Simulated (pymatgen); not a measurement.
# MnCuAs seen with X-rays and with neutrons

MnCuAs, tetragonal, space group P4/nmm (No. 129), a = 3.699 Å and c = 6.408 Å (computed by DFT). The two patterns below are simulations from the same structure, for Co Kα₁ radiation (1.7890 Å) and neutrons of 1.494 Å (without magnetic scattering). The axis d doesn’t depend on the wavelength, so lines of the same planes stand at the same place.

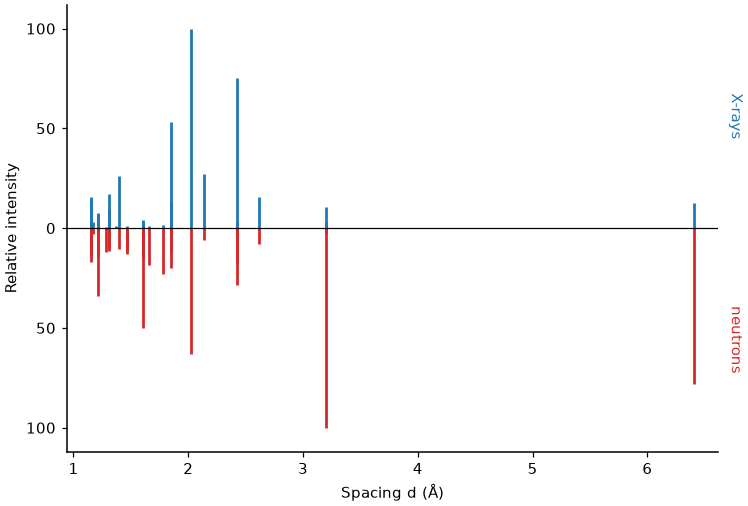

In the range that both cover, (112) (d = 2.026 Å) is the strongest line with X-rays and (101) (d = 3.204 Å) with neutrons. (101) goes from 10 % with X-rays to 100 % with neutrons. (111) goes from 75 % with X-rays to 29 % with neutrons. X-rays scatter from electrons, so As with 33 of them outweighs Mn with 25, and the atoms' scattering falls off towards small d. Neutrons scatter from nuclei, without such a fall-off, and with scattering lengths that have nothing to do with the number of electrons: 6.6 fm for As, 7.7 fm for Cu and −3.7 fm for Mn. The negative sign of Mn means a phase opposite to that of the other nuclei. The X-ray pattern was computed with the atoms at rest, the neutron pattern with B factors of 0.6 to 0.9 Å². Both patterns are scaled to their strongest line in the range shown; lines under about 0.5 % are missing.

Run times and hardware (pymatgen, MnCuAs), all on 1 thread of Arm Neoverse V2, shared host:

| run | wall time |
| --- | --- |
| X-ray powder pattern | 1.2 s |
| neutron powder pattern | 1.2 s |
